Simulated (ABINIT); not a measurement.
# SiC (scaled on purpose to 1.04 of the tabulated volume): shift of the fundamental gap against temperature, fitted and tested on a withheld row

System: SiC (scaled on purpose to 1.04 of the tabulated volume), 1 Si and 1 C in the cell, space group F-43m. Cell as run: a = 3.122, b = 3.122, c = 3.122 Å, angles 60.0, 60.0, 60.0°, 2 atoms.

Method: DFT PBE, scalar-relativistic, plane waves, PseudoDojo norm-conserving pseudopotentials (ABINIT 10.8.3). Settings shared by all rows: cutoff 41 Ha, 24×24×24 k-mesh, fixed occupations, 4×4×4 q-mesh, fine mesh 24×24×24, 14 bands, sternheimer 1, zcut 0.01 eV, froehlich correction on. The Fröhlich pole makes the plain sum converge as a + b/N at large N. The last two meshes, N = 16 and 24, extrapolate to a = -165 meV, against -171 meV with the analytic term on the densest mesh; coarser meshes do not yet follow the law. Without the analytic Fröhlich term at the zone centre the densest mesh gives -147 meV against -171 meV with it. The difference is the size of the analytic term on this mesh.

Non-adiabatic Allen-Heine-Cardona theory, fixed cell.

The table, with one value held back:

| temperature (K) | shift of the fundamental gap (meV) |
| --- | --- |
| 0 | -171 |
| 100 | -173 |
| 200 | -181 |
| 300 | -197 |
| 400 | -220 |
| 500 | ? |
| 600 | -278 |
| 700 | -309 |
| 800 | -343 |

Q: Fit the rows given and predict the shift of the fundamental gap at temperature = 500 K.

**Law.** In a one-oscillator model the gap shift follows the Bose–Einstein number n = 1/(exp(Θ/T) − 1). A scan over Θ on the fitted rows gives the least misfit at Θ = 740 K, and the rest is a straight line in n. In symbols, ΔE = c0 + c1 n, with shift of the fundamental gap in meV.

**Fit.** Least squares on 8 rows: the means are 0.238234 for n and -234 for the value; the sums about the means are Sxx = 0.474247 and Sxy = -122.219. So c1 = Sxy/Sxx = -257.71 and c0 = -234 − c1 × 0.238234 = -172.6.

| temperature (K) | n | computed | fit | computed − fit |
| --- | --- | --- | --- | --- |
| 0 | 0 | -171 | -172.6 | 1.6 |
| 100 | 6.116e-4 | -173 | -172.8 | -0.2 |
| 200 | 0.02535 | -181 | -179.1 | -1.9 |
| 300 | 0.092738 | -197 | -196.5 | -0.5 |
| 400 | 0.18657 | -220 | -220.7 | 0.7 |
| 600 | 0.41107 | -278 | -278.5 | 0.5 |
| 700 | 0.53244 | -309 | -309.8 | 0.8 |
| 800 | 0.65709 | -343 | -341.9 | -1.1 |

An adiabatic single oscillator would have c0 = c1/2 = -129 meV; the fit has c0 = -173 meV. The two need not agree: several modes take part, and in a polar crystal a non-adiabatic part adds to the shift at all temperatures.

**Prediction.** At temperature = 500 K, n = 0.29473, so the law predicts -248.6 meV. The computed value is -247 meV, 1.6 above the prediction (0.6 % of it). The row lies between fitted rows, so this is an interpolation. The miss is 1.5 times the rms residual of the fit, 1.1.

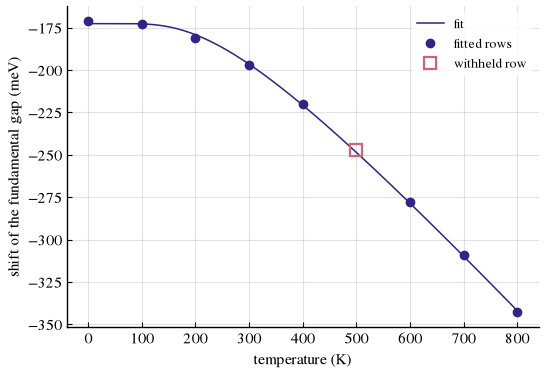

The rows, the fitted law and the withheld row.

Measured cost of this study's runs, whether or not they are used above (ABINIT, PBE, SiC, 2 atoms, cutoff 41 Ha, q-mesh 4×4×4), all on 5 MPI ranks of Intel Xeon at 2.80GHz (Skylake/Cascade Lake), shared host:

| run | k-mesh | dense mesh | wall time |
| --- | --- | --- | --- |
| phonons and first-order potentials by linear response | 8×8×8 | – | 28 min |
| electron-phonon self-energy | 24×24×24 | 24×24×24 | 1.8 min |

Each time is that of one step. Some steps read the files of earlier runs, which need not all be listed here.

[Hosts, paths, dates, database ids (printed as entryN), source tags and the programs' standing remarks are cut or masked in the printed files.]
